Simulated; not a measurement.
# SiNO (quartet): correlated methods under varied settings at a displaced geometry (v1)

What do other methods and options give for SiNO (quartet) at this geometry, and how long do they take?

Program: an electronic-structure code, Gaussian basis. Level of theory: the settings change from run to run. These are calculated values, not measurements.

35 further runs of the same task are left out: 11 for a known fault of the program, 10 that didn't finish, 14 set aside as unsound or not needed. Runs told in other sessions of the task aren't counted.

## 1. What is computed

The geometry is a PBE0/def2-TZVP stationary point (not a proven minimum) with its atoms shifted at random (size 0.040 Å).

3 atoms, charge 0, spin multiplicity 4.

Atoms are counted from 1 here; the program's logs count them from 0.

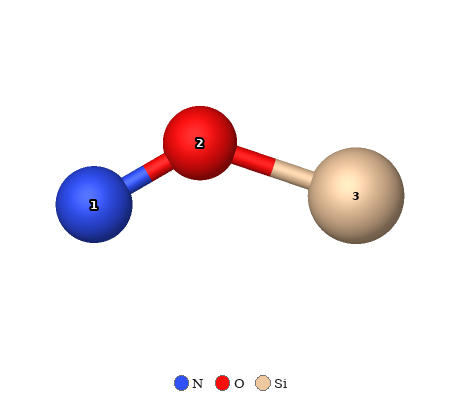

The structure; nitrogen blue, oxygen red, silicon light orange; atoms are numbered from 1 in the order of the file.

Coordinates:

```xyz
3
charge 0, multiplicity 4
N    -0.0226   -0.3112    1.6263
O    -0.0234    0.3949    0.5477
Si    0.0246   -0.0698   -1.1231
```

## 2. CASSCF(11,8)/def2-SVP

in.yaml

```yaml
crystal:
  periodic: [false, false, false]
  atoms:
    - {symbol: N, position_ang: [-0.022557, -0.311177, 1.626321]}
    - {symbol: O, position_ang: [-0.023390, 0.394876, 0.547700]}
    - {symbol: Si, position_ang: [0.024574, -0.069759, -1.123080]}
basis:
  gaussian: {orbitals: def2-SVP}
magnetization: {spin_polarized: false, initial_magnetization: 3}
correlation: {active_space: {window: {electrons: 11, orbitals: 8}}}
output: {forces: true}
```

Run with:

```console
dft run in.yaml --threads 1 --pin off --events-out ev --progress --plain --max-ram 2393MiB
```

Log:

```text
Functional definition: HF
  name "HF"
  cite "Fock, Z. Phys. 61, 126 (1930) doi:10.1007/BF01340294"
  parent pbe
  exchange = exact_x
  correlation = 0
437 factors; integrals over basis functions are off by at most 1.2e-3 eV
mean field evaluation 1: about -11370.7045 eV, gradient 1.5e1 eV
mean field evaluation 2: about -11370.7083 eV, gradient 1.5e1 eV
mean field evaluation 4: about -11372.1124 eV, gradient 2.3e0 eV
mean field evaluation 8: about -11372.1397 eV, gradient 9.8e-2 eV
mean field evaluation 16: about -11371.7827 eV, gradient 1.5e-2 eV
mean field evaluation 32: about -11372.1089 eV, gradient 7.6e-1 eV
mean field -11372.13976449 eV, -417.9184280317 hartree, gradient 2.0e-6 eV, S^2 3.750000; 7 other end points of the search recorded, 0 dependent functions left out
reference -11372.13976449 eV, -417.9184280317 hartree; 16, 13 occupied and 30, 33 virtual orbitals, 437 factors
state -11373.34876210 eV, -417.9628578744 hartree
the calculation of the forces begins
Total energy: -11373.34876210 eV, -417.9628578744 hartree
Atom 0 at    -0.022557    -0.311177     1.626321 Å, force     0.008443    -0.940190     1.068115 eV/Å
Atom 1 at    -0.023390     0.394876     0.547700 Å, force     0.005411     0.913942    -1.721999 eV/Å
Atom 2 at     0.024574    -0.069759    -1.123080 Å, force    -0.013853     0.026248     0.653884 eV/Å
Dipole moment:     0.010481    -0.016934    -0.499334 e Å
```

Run time: 5 s. Hardware: 1 thread of Arm Neoverse V1, shared host.

From the report: 560 determinants; active occupations 2.00, 1.99, 1.99, 1.97, 1.01, 1.01, 1.00, 0.03.

## 3. BCCD on UHF/cc-pVDZ

in.yaml

```yaml
crystal:
  periodic: [false, false, false]
  atoms:
    - {symbol: N, position_ang: [-0.022557, -0.311177, 1.626321]}
    - {symbol: O, position_ang: [-0.023390, 0.394876, 0.547700]}
    - {symbol: Si, position_ang: [0.024574, -0.069759, -1.123080]}
basis:
  gaussian: {orbitals: cc-pVDZ}
magnetization: {spin_polarized: true, initial_magnetization: 3}
correlation: {method: bccd, electrons: valence}
output: {forces: true}
```

The command is unchanged.

Log:

```text
Functional definition: HF
  name "HF"
  cite "Fock, Z. Phys. 61, 126 (1930) doi:10.1007/BF01340294"
  parent pbe
  exchange = exact_x
  correlation = 0
452 factors; integrals over basis functions are off by at most 1.1e-3 eV
mean field evaluation 1: about -11376.4067 eV, gradient 1.3e1 eV
mean field evaluation 2: about -11376.5082 eV, gradient 1.3e1 eV
mean field evaluation 4: about -11378.1277 eV, gradient 2.8e0 eV
mean field evaluation 8: about -11378.2488 eV, gradient 3.1e-1 eV
mean field evaluation 16: about -11376.4066 eV, gradient 1.3e1 eV
mean field evaluation 32: about -11377.8926 eV, gradient 2.3e-6 eV
mean field evaluation 64: about -11377.8903 eV, gradient 4.1e-1 eV
mean field evaluation 96: about -11377.8926 eV, gradient 9.3e-4 eV
mean field evaluation 128: about -11374.1938 eV, gradient 1.1e-2 eV
mean field evaluation 160: about -11373.2950 eV, gradient 1.4e1 eV
mean field evaluation 192: about -11374.2775 eV, gradient 8.7e-4 eV
mean field evaluation 224: about -11378.2512 eV, gradient 3.9e-3 eV
mean field evaluation 256: about -11374.1938 eV, gradient 1.9e-2 eV
mean field -11378.25118088 eV, -418.1430184417 hartree, gradient 5.9e-6 eV, S^2 3.790734; 8 other end points of the search recorded, 0 dependent functions left out
determinant -11378.25118088 eV, -418.1430184417 hartree, with singles and doubles -11388.41957371 eV, -418.5166999857 hartree
determinant -11377.89258177 eV, -418.1298401675 hartree, with singles and doubles -11387.95653139 eV, -418.4996834945 hartree
determinant -11378.25118088 eV, -418.1430184417 hartree, with singles and doubles -11388.42524446 eV, -418.5169083822 hartree
determinant -11377.89258177 eV, -418.1298401675 hartree, with singles and doubles -11387.95862900 eV, -418.4997605800 hartree
7 core orbitals not correlated: weight in the atoms' cores, before any rotation towards them, 1.000 or more for the frozen orbitals, at most 0.000 for the correlated occupied ones
reference -11378.25118088 eV, -418.1430184417 hartree; 9, 6 occupied and 30, 33 virtual orbitals, 452 factors
second order -9.31243231 eV of doubles, -0.00000000 eV of singles
cycle   1  -10.11796065 eV  change    5.6e-2 eV  update   1.9e-2
cycle   2  -10.12752254 eV  change   -9.6e-3 eV  update   6.5e-3
cycle   3  -10.12803864 eV  change   -5.2e-4 eV  update   2.0e-3
cycle   4  -10.12524424 eV  change    2.8e-3 eV  update   9.1e-4
cycle   5  -10.12539759 eV  change   -1.5e-4 eV  update   5.2e-4
cycle   6  -10.12545889 eV  change   -6.1e-5 eV  update   3.1e-4
cycle   7  -10.12522466 eV  change    2.3e-4 eV  update   1.6e-4
cycle   8  -10.12517967 eV  change    4.5e-5 eV  update   8.1e-5
cycle   9  -10.12519320 eV  change   -1.4e-5 eV  update   3.3e-5
cycle  10  -10.12518550 eV  change    7.7e-6 eV  update   1.3e-5
cycle  11  -10.12518726 eV  change   -1.8e-6 eV  update   4.5e-6
cycle  12  -10.12518601 eV  change    1.2e-6 eV  update   1.8e-6
cycle  13  -10.12518579 eV  change    2.2e-7 eV  update   8.3e-7
cycle  14  -10.12518590 eV  change   -1.0e-7 eV  update   4.2e-7
cycle  15  -10.12518595 eV  change   -5.3e-8 eV  update   1.9e-7
cycle  16  -10.12518595 eV  change   -3.0e-9 eV  update   8.6e-8
the calculation of the forces begins
mean field evaluation 288: about -11378.2512 eV, gradient 5.9e-6 eV
Total energy: -11388.37636683 eV, -418.5151121624 hartree
Atom 0 at    -0.022557    -0.311177     1.626321 Å, force     0.008536    -0.770851     0.794693 eV/Å
Atom 1 at    -0.023390     0.394876     0.547700 Å, force    -0.021389     1.007633    -0.525128 eV/Å
Atom 2 at     0.024574    -0.069759    -1.123080 Å, force     0.012853    -0.236782    -0.269565 eV/Å
Dipole moment:     0.007841    -0.017547    -0.365822 e Å
```

Wall time 8.5 s (1 thread of Arm Neoverse V1, shared host).

From the report: ⟨S²⟩ of the determinant 3.791 (pure quartet: 3.75); correlation -10.1252 eV; largest double amplitude 0.08.

## 4. CCSDT(Q) on UHF/STO-3G

Changes to in.yaml since step 3:

```diff
@@ -7,5 +7,5 @@
 basis:
-  gaussian: {orbitals: cc-pVDZ}
+  gaussian: {orbitals: STO-3G}
 magnetization: {spin_polarized: true, initial_magnetization: 3}
-correlation: {method: bccd, electrons: valence}
+correlation: {method: ccsdt_q, electrons: outside_noble_gas, diis_vectors: 4}
 output: {forces: true}
```

Launched as before.

Log:

```text
Functional definition: HF
  name "HF"
  cite "Fock, Z. Phys. 61, 126 (1930) doi:10.1007/BF01340294"
  parent pbe
  exchange = exact_x
  correlation = 0
324 factors; integrals over basis functions are off by at most 4.7e-8 eV
mean field evaluation 1: about -11239.1641 eV, gradient 1.2e1 eV
mean field evaluation 2: about -11239.2806 eV, gradient 1.2e1 eV
mean field evaluation 4: about -11240.8862 eV, gradient 2.6e0 eV
mean field evaluation 8: about -11241.0569 eV, gradient 1.2e-3 eV
mean field evaluation 16: about -11240.7710 eV, gradient 2.6e0 eV
mean field evaluation 32: about -11241.0514 eV, gradient 2.1e-1 eV
mean field evaluation 64: about -11240.5312 eV, gradient 2.4e0 eV
mean field evaluation 96: about -11232.1192 eV, gradient 1.0e1 eV
mean field -11241.05396285 eV, -413.1011136746 hartree, gradient 2.6e-6 eV, S^2 3.760532; 6 other end points of the search recorded, 0 dependent functions left out
determinant -11241.05396285 eV, -413.1011136746 hartree, with singles and doubles -11243.80256728 eV, -413.2021230245 hartree
determinant -11240.67723143 eV, -413.0872690505 hartree, with singles and doubles -11243.28680034 eV, -413.1831689390 hartree
determinant -11241.05396285 eV, -413.1011136746 hartree, with singles and doubles -11243.80787702 eV, -413.2023181537 hartree
determinant -11240.67723143 eV, -413.0872690505 hartree, with singles and doubles -11243.28932246 eV, -413.1832616252 hartree
7 core orbitals not correlated: weight in the atoms' cores, before any rotation towards them, 1.000 or more for the frozen orbitals, at most 0.000 for the correlated occupied ones
reference -11241.05396285 eV, -413.1011136746 hartree; 9, 6 occupied and 3, 6 virtual orbitals, 324 factors
second order -2.18273472 eV of doubles, -0.00000000 eV of singles
cycle   1  -2.38071579 eV  change   -2.0e-1 eV  update   1.1e-1
cycle   2  -2.67304472 eV  change   -2.9e-1 eV  update   5.4e-2
cycle   3  -2.88801265 eV  change   -2.1e-1 eV  update   3.7e-2
cycle   4  -2.91585571 eV  change   -2.8e-2 eV  update   1.6e-2
cycle   5  -2.91776435 eV  change   -1.9e-3 eV  update   1.1e-2
cycle   6  -2.92938706 eV  change   -1.2e-2 eV  update   5.7e-3
cycle   7  -2.93254208 eV  change   -3.2e-3 eV  update   3.3e-3
cycle   8  -2.93422522 eV  change   -1.7e-3 eV  update   1.9e-3
cycle   9  -2.93454284 eV  change   -3.2e-4 eV  update   8.7e-4
cycle  10  -2.93471420 eV  change   -1.7e-4 eV  update   5.3e-4
cycle  11  -2.93527222 eV  change   -5.6e-4 eV  update   3.4e-4
cycle  12  -2.93550618 eV  change   -2.3e-4 eV  update   2.1e-4
cycle  13  -2.93577112 eV  change   -2.6e-4 eV  update   1.3e-4
cycle  14  -2.93583298 eV  change   -6.2e-5 eV  update   9.3e-5
cycle  15  -2.93588975 eV  change   -5.7e-5 eV  update   6.5e-5
cycle  16  -2.93592552 eV  change   -3.6e-5 eV  update   4.5e-5
cycle  17  -2.93593847 eV  change   -1.3e-5 eV  update   3.0e-5
cycle  18  -2.93596752 eV  change   -2.9e-5 eV  update   1.9e-5
cycle  19  -2.93597661 eV  change   -9.1e-6 eV  update   1.3e-5
cycle  20  -2.93598840 eV  change   -1.2e-5 eV  update   7.8e-6
cycle  21  -2.93599350 eV  change   -5.1e-6 eV  update   5.4e-6
cycle  22  -2.93599567 eV  change   -2.2e-6 eV  update   3.4e-6
cycle  23  -2.93599799 eV  change   -2.3e-6 eV  update   2.4e-6
cycle  24  -2.93599767 eV  change    3.2e-7 eV  update   1.5e-6
cycle  25  -2.93599874 eV  change   -1.1e-6 eV  update   9.4e-7
cycle  26  -2.93599906 eV  change   -3.3e-7 eV  update   7.1e-7
cycle  27  -2.93599960 eV  change   -5.4e-7 eV  update   4.1e-7
cycle  28  -2.93599996 eV  change   -3.5e-7 eV  update   2.7e-7
cycle  29  -2.93600011 eV  change   -1.5e-7 eV  update   1.9e-7
perturbative correction -0.00338319 eV, -0.0001243300 hartree
the calculation of the forces begins
Total energy: -11243.99334615 eV, -413.2091340186 hartree
Atom 0 at    -0.022557    -0.311177     1.626321 Å, force     0.021406    -3.317396     4.189696 eV/Å
Atom 1 at    -0.023390     0.394876     0.547700 Å, force    -0.022549     3.585958    -4.558500 eV/Å
Atom 2 at     0.024574    -0.069759    -1.123080 Å, force     0.001143    -0.268562     0.368805 eV/Å
Dipole moment:     0.007602     0.021186    -0.415269 e Å
```

Wall time 11 s (1 thread of Arm Neoverse V1, shared host); peak memory 0.26 GiB.

From the report: ⟨S²⟩ of the determinant 3.761 (pure quartet: 3.75); correlation -2.9394 eV; T1 0.035; largest double amplitude 0.08.

## 5. MP2 on UHF/STO-3G

Changes to in.yaml since step 4:

```diff
@@ -9,3 +9,2 @@
 magnetization: {spin_polarized: true, initial_magnetization: 3}
-correlation: {method: ccsdt_q, electrons: outside_noble_gas, diis_vectors: 4}
-output: {forces: true}
+correlation: {method: mp2, electrons: outside_noble_gas}
```

The command is unchanged.

Log:

```text
Functional definition: HF
  name "HF"
  cite "Fock, Z. Phys. 61, 126 (1930) doi:10.1007/BF01340294"
  parent pbe
  exchange = exact_x
  correlation = 0
237 factors; integrals over basis functions are off by at most 1.9e-5 eV
mean field evaluation 1: about -11239.1648 eV, gradient 1.2e1 eV
mean field evaluation 2: about -11239.2805 eV, gradient 1.2e1 eV
mean field evaluation 4: about -11240.8860 eV, gradient 2.6e0 eV
mean field evaluation 8: about -11241.0569 eV, gradient 1.2e-3 eV
mean field evaluation 16: about -11240.6775 eV, gradient 2.4e-3 eV
mean field evaluation 32: about -11241.0534 eV, gradient 1.6e-1 eV
mean field -11241.05387952 eV, -413.1011106123 hartree, gradient 2.6e-6 eV, S^2 3.760532; 6 other end points of the search recorded, 0 dependent functions left out
7 core orbitals not correlated: weight in the atoms' cores, before any rotation towards them, 1.000 or more for the frozen orbitals, at most 0.000 for the correlated occupied ones
reference -11241.05387952 eV, -413.1011106123 hartree; 9, 6 occupied and 3, 6 virtual orbitals, 237 factors
second order -2.18273093 eV of doubles, -0.00000000 eV of singles
Total energy: -11243.23661044 eV, -413.1813244944 hartree
```

Run time: 0.21 s. Hardware: 1 thread of Arm Neoverse V1, shared host.

From the report: ⟨S²⟩ of the determinant 3.761 (pure quartet: 3.75).

## 6. CCSD/STO-3G

Changes to in.yaml since step 5:

```diff
@@ -8,3 +8,5 @@
   gaussian: {orbitals: STO-3G}
-magnetization: {spin_polarized: true, initial_magnetization: 3}
-correlation: {method: mp2, electrons: outside_noble_gas}
+magnetization: {spin_polarized: false, initial_magnetization: 3}
+hamiltonian: {xc: {name: PBE0}}
+correlation: {method: ccsd, electrons: valence}
+accuracy: high
```

The command is unchanged.

Log:

```text
Functional definition: PBE0
  name "PBE0"
  cite "Adamo & Barone, J. Chem. Phys. 110, 6158 (1999) doi:10.1063/1.478522"
  cite "Perdew, Burke & Ernzerhof, Phys. Rev. Lett. 77, 3865 (1996) doi:10.1103/PhysRevLett.77.3865"
  parent pbe
  parameter a = 0.25
  parameter kappa = 0.804
  parameter beta = 0.06672455060314922
  exchange = (1 - a)*pbe_x(kappa = kappa, mu = beta*pi^2/3) + a*exact_x
  correlation = pbe_c(beta = beta)
328 factors; integrals over basis functions are off by at most 3.3e-8 eV
mean field evaluation 1: about -11262.3489 eV, gradient 1.8e1 eV
mean field evaluation 2: about -11262.3526 eV, gradient 1.8e1 eV
mean field evaluation 4: about -11263.6106 eV, gradient 6.4e0 eV
mean field evaluation 8: about -11263.9573 eV, gradient 2.1e-1 eV
mean field evaluation 16: about -11263.9575 eV, gradient 1.0e-6 eV
mean field -11263.95754616 eV, -413.9428048367 hartree, gradient 1.0e-8 eV, S^2 3.750000; 2 other end points of the search recorded, 0 dependent functions left out
mean field evaluation 32: about -11240.8862 eV, gradient 2.6e0 eV
7 core orbitals not correlated: weight in the atoms' cores, before any rotation towards them, 1.000 or more for the frozen orbitals, at most 0.000 for the correlated occupied ones
reference -11240.27806395 eV, -413.0725999161 hartree; 9, 6 occupied and 3, 6 virtual orbitals, 328 factors
second order -3.01013186 eV of doubles, -0.46485452 eV of singles
cycle   1  -3.12318049 eV  change    3.2e-1 eV  update   1.2e-1
cycle   2  -3.36810511 eV  change   -2.4e-1 eV  update   3.6e-2
cycle   3  -3.41732773 eV  change   -4.9e-2 eV  update   1.5e-2
cycle   4  -3.42501619 eV  change   -7.7e-3 eV  update   5.4e-3
cycle   5  -3.42614545 eV  change   -1.1e-3 eV  update   3.3e-3
cycle   6  -3.42502686 eV  change    1.1e-3 eV  update   1.6e-3
cycle   7  -3.42519348 eV  change   -1.7e-4 eV  update   6.2e-4
cycle   8  -3.42510068 eV  change    9.3e-5 eV  update   2.7e-4
cycle   9  -3.42501833 eV  change    8.2e-5 eV  update   1.2e-4
cycle  10  -3.42504440 eV  change   -2.6e-5 eV  update   4.5e-5
cycle  11  -3.42505579 eV  change   -1.1e-5 eV  update   1.7e-5
cycle  12  -3.42505691 eV  change   -1.1e-6 eV  update   8.4e-6
cycle  13  -3.42505973 eV  change   -2.8e-6 eV  update   4.0e-6
cycle  14  -3.42505743 eV  change    2.3e-6 eV  update   1.9e-6
cycle  15  -3.42505747 eV  change   -3.4e-8 eV  update   7.5e-7
cycle  16  -3.42505762 eV  change   -1.5e-7 eV  update   3.4e-7
cycle  17  -3.42505774 eV  change   -1.2e-7 eV  update   1.6e-7
cycle  18  -3.42505777 eV  change   -2.7e-8 eV  update   6.3e-8
cycle  19  -3.42505777 eV  change   -6.0e-9 eV  update   3.6e-8
cycle  20  -3.42505757 eV  change    2.0e-7 eV  update   9.2e-8
cycle  21  -3.42505771 eV  change   -1.4e-7 eV  update   5.2e-8
cycle  22  -3.42505770 eV  change    1.3e-8 eV  update   1.8e-8
cycle  23  -3.42505770 eV  change   -7.7e-9 eV  update   7.5e-9
cycle  24  -3.42505770 eV  change   6.2e-10 eV  update   3.5e-9
cycle  25  -3.42505770 eV  change   4.9e-10 eV  update   1.3e-9
Total energy: -11243.70312165 eV, -413.1984684651 hartree
```

It took 2.1 s on 1 thread of Arm Neoverse V1, shared host.

From the report: correlation -3.4251 eV; T1 0.018; largest double amplitude 0.08. The orbitals are Kohn-Sham ones, so correlation energy and T1 don't compare with those on Hartree-Fock orbitals.

## 7. CCSD(T)/cc-pVDZ

Changes to in.yaml since step 6:

```diff
@@ -7,6 +7,5 @@
 basis:
-  gaussian: {orbitals: STO-3G}
+  gaussian: {orbitals: cc-pVDZ}
 magnetization: {spin_polarized: false, initial_magnetization: 3}
 hamiltonian: {xc: {name: PBE0}}
-correlation: {method: ccsd, electrons: valence}
-accuracy: high
+correlation: {method: ccsd_t, electrons: outside_noble_gas, diis_vectors: 12}
```

Same command.

Log:

```text
Functional definition: PBE0
  name "PBE0"
  cite "Adamo & Barone, J. Chem. Phys. 110, 6158 (1999) doi:10.1063/1.478522"
  cite "Perdew, Burke & Ernzerhof, Phys. Rev. Lett. 77, 3865 (1996) doi:10.1103/PhysRevLett.77.3865"
  parent pbe
  parameter a = 0.25
  parameter kappa = 0.804
  parameter beta = 0.06672455060314922
  exchange = (1 - a)*pbe_x(kappa = kappa, mu = beta*pi^2/3) + a*exact_x
  correlation = pbe_c(beta = beta)
452 factors; integrals over basis functions are off by at most 1.1e-3 eV
mean field evaluation 1: about -11401.3998 eV, gradient 2.2e1 eV
mean field evaluation 2: about -11401.4918 eV, gradient 2.2e1 eV
mean field evaluation 4: about -11402.0848 eV, gradient 1.3e1 eV
mean field evaluation 8: about -11402.7326 eV, gradient 4.8e-1 eV
mean field evaluation 16: about -11402.7361 eV, gradient 1.6e-4 eV
mean field evaluation 32: about -11398.0132 eV, gradient 2.5e1 eV
mean field -11402.73612564 eV, -419.0428235651 hartree, gradient 6.5e-6 eV, S^2 3.750000; 3 other end points of the search recorded, 0 dependent functions left out
mean field evaluation 64: about -11378.2491 eV, gradient 1.9e-1 eV
7 core orbitals not correlated: weight in the atoms' cores, before any rotation towards them, 1.000 or more for the frozen orbitals, at most 0.000 for the correlated occupied ones
reference -11377.23057482 eV, -418.1055118608 hartree; 9, 6 occupied and 30, 33 virtual orbitals, 452 factors
second order -10.41192862 eV of doubles, -0.58271960 eV of singles
cycle   1  -10.50736198 eV  change    4.9e-1 eV  update   1.3e-1
cycle   2  -10.95066542 eV  change   -4.4e-1 eV  update   5.2e-2
cycle   3  -11.07476545 eV  change   -1.2e-1 eV  update   1.4e-2
cycle   4  -11.07452699 eV  change    2.4e-4 eV  update   4.3e-3
cycle   5  -11.07467548 eV  change   -1.5e-4 eV  update   1.7e-3
cycle   6  -11.07507555 eV  change   -4.0e-4 eV  update   6.4e-4
cycle   7  -11.07483092 eV  change    2.4e-4 eV  update   3.3e-4
cycle   8  -11.07479913 eV  change    3.2e-5 eV  update   1.6e-4
cycle   9  -11.07478531 eV  change    1.4e-5 eV  update   8.4e-5
cycle  10  -11.07474557 eV  change    4.0e-5 eV  update   4.3e-5
cycle  11  -11.07473336 eV  change    1.2e-5 eV  update   1.8e-5
perturbative correction -0.39512441 eV, -0.0145205544 hartree
Total energy: -11388.70043260 eV, -418.5270213595 hartree
```

It took 4 s on 1 thread of Arm Neoverse V1, shared host.

From the report: correlation -11.4699 eV; T1 0.021; largest double amplitude 0.08. The orbitals are Kohn-Sham ones, so correlation energy and T1 don't compare with those on Hartree-Fock orbitals.

## 8. HF (ROHF)/def2-SVP

in.yaml

```yaml
crystal:
  periodic: [false, false, false]
  atoms:
    - {symbol: N, position_ang: [-0.022557, -0.311177, 1.626321]}
    - {symbol: O, position_ang: [-0.023390, 0.394876, 0.547700]}
    - {symbol: Si, position_ang: [0.024574, -0.069759, -1.123080]}
basis:
  gaussian: {orbitals: def2-SVP}
magnetization: {spin_polarized: false, initial_magnetization: 3}
hamiltonian: {xc: hf}
scf: {lower_state_search: light}
output: {forces: true, orbitals: {seedname: orbitals}}
```

Launched as before.

Log:

```text
Functional definition: HF
  name "HF"
  cite "Fock, Z. Phys. 61, 126 (1930) doi:10.1007/BF01340294"
  parent pbe
  exchange = exact_x
  correlation = 0
437 factors; integrals over basis functions are off by at most 1.2e-3 eV
mean field evaluation 1: about -11370.7045 eV, gradient 1.5e1 eV
mean field evaluation 2: about -11370.7083 eV, gradient 1.5e1 eV
mean field evaluation 4: about -11372.1124 eV, gradient 2.3e0 eV
mean field evaluation 8: about -11372.1397 eV, gradient 9.8e-2 eV
mean field evaluation 16: about -11371.9785 eV, gradient 7.9e-1 eV
mean field evaluation 32: about -11371.7817 eV, gradient 3.0e-1 eV
mean field evaluation 64: about -11370.7043 eV, gradient 1.5e1 eV
mean field -11372.13976449 eV, -417.9184280317 hartree, gradient 1.3e-5 eV, S^2 3.750000; 3 other end points of the search recorded, 0 dependent functions left out
the calculation of the forces begins
reference -11372.13976449 eV, -417.9184280317 hartree; 16, 13 occupied and 30, 33 virtual orbitals, 437 factors
Total energy: -11372.13976449 eV, -417.9184280317 hartree
Atom 0 at    -0.022557    -0.311177     1.626321 Å, force     0.006376    -0.224821     0.036671 eV/Å
Atom 1 at    -0.023390     0.394876     0.547700 Å, force     0.015927     0.098721    -0.956292 eV/Å
Atom 2 at     0.024574    -0.069759    -1.123080 Å, force    -0.022302     0.126099     0.919621 eV/Å
Dipole moment:     0.009441    -0.050165    -0.394416 e Å
```

Run time: 0.69 s. Hardware: 1 thread of Arm Neoverse V1, shared host.

[end of part 1 of 2]
